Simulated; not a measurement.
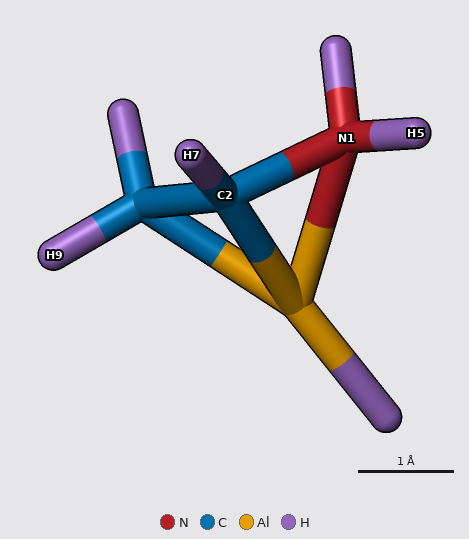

Figure 1. The structure (stick view, seen at a tilt; atoms are numbered from 1 in the order of the input). Sticks mark near contacts.

Run report: C₂H₆AlN, single-point calculation

C₂H₆AlN, multiplicity 5, computed with UKS wB97/6-31++G**.

Some settings of this run were made unusual or wrong on purpose. The geometry comes from this level: PBE0-D4/def2-TZVP.

Input file:
```yaml
crystal:
  periodic: [false, false, false]
  atoms:
    - {symbol: N, position_ang: [-0.921486, 0.712204, -0.212404]}
    - {symbol: C, position_ang: [0.411457, 0.518297, 0.462328]}
    - {symbol: C, position_ang: [0.503040, -1.012056, 0.572535]}
    - {symbol: Al, position_ang: [0.432805, -0.322019, -1.232581]}
    - {symbol: H, position_ang: [-1.105156, 1.679600, -0.444785]}
    - {symbol: H, position_ang: [-1.723739, 0.323854, 0.284153]}
    - {symbol: H, position_ang: [0.603479, 1.173487, 1.307484]}
    - {symbol: H, position_ang: [-0.301643, -1.525312, 1.115490]}
    - {symbol: H, position_ang: [1.476763, -1.343280, 0.931939]}
    - {symbol: H, position_ang: [0.707679, -0.255873, -2.781159]}
basis:
  gaussian: {orbitals: "6-31++G**", fitting: {mean_field: cc-pVTZ-jkfit}}
magnetization: {spin_polarized: true, initial_magnetization: 4}
hamiltonian: {xc: {name: wB97}}
```

Run as:
```bash
dft run in.yaml --threads 2 --pin off --events-out ev --progress --plain --max-ram 4352MiB
```

What the program printed:
```
Functional definition: wB97
  name "wB97"
  cite "Chai & Head-Gordon, J. Chem. Phys. 128, 084106 (2008) doi:10.1063/1.2834918"
  cite "Becke, J. Chem. Phys. 107, 8554 (1997) doi:10.1063/1.475007"
  parameter omega = 0.4/bohr
  parameter cx1 = 1.13116
  parameter cx2 = -2.74915
  parameter cx3 = 12.0900
  parameter cx4 = -5.71642
  parameter css1 = -2.55352
  parameter css2 = 11.8926
  parameter css3 = -26.9452
  parameter css4 = 17.0927
  parameter cos1 = 3.99051
  parameter cos2 = -17.0066
  parameter cos3 = 1.07292
  parameter cos4 = 8.88211
  # The coefficients of nought are those of the uniform gas.
  exchange = spin_sum(e_x_unif_sr(omega)*poly(b97_u_x, 1, cx1, cx2, cx3, cx4)) + exact_x_lr(omega)
  correlation = spin_sum(e_c_pw_same_spin*poly(b97_u_same, 1, css1, css2, css3, css4))
      + integral(e_c_pw_opposite_spin*poly(b97_u_opposite, 1, cos1, cos2, cos3, cos4))
538 factors; integrals over basis functions are off by at most 1.3e-1 eV
538 factors; integrals over basis functions are off by at most 1.7e-3 eV
mean field evaluation 1: about -10237.4181 eV, gradient 3.7e1 eV
mean field evaluation 2: about -10238.5051 eV, gradient 3.9e1 eV
mean field evaluation 4: about -10245.3198 eV, gradient 2.7e0 eV
mean field evaluation 8: about -10245.5679 eV, gradient 3.1e-1 eV
mean field evaluation 16: about -10245.6164 eV, gradient 9.1e-2 eV
mean field evaluation 32: about -10245.7054 eV, gradient 2.3e-5 eV
mean field -10245.70543675 eV, -376.5227300121 hartree, gradient 1.5e-5 eV, S^2 6.009654; 6 other end points of the search recorded, 0 dependent functions left out
reference -10245.70543970 eV, -376.5227301205 hartree; 21, 17 occupied and 95, 99 virtual orbitals, 538 factors
Total energy: -10245.70543970 eV, -376.5227301205 hartree
```

What the run reported:

| quantity | value |
| --- | --- |
| outcome | converged |
| total energy | −10245.7054 eV |
| ⟨S²⟩ | 6.010 |
| SCF solution under orbital rotations | stable |
| hardware | 2 threads of AMD EPYC, 23 GiB of memory available, shared host |
| wall time | 15 s (CPU time 29 s) |
| peak memory | 0.39 GiB |

What went wrong:

This input holds a deliberate fault: spin. The program still converged; that alone doesn't make its numbers results for the intended system.
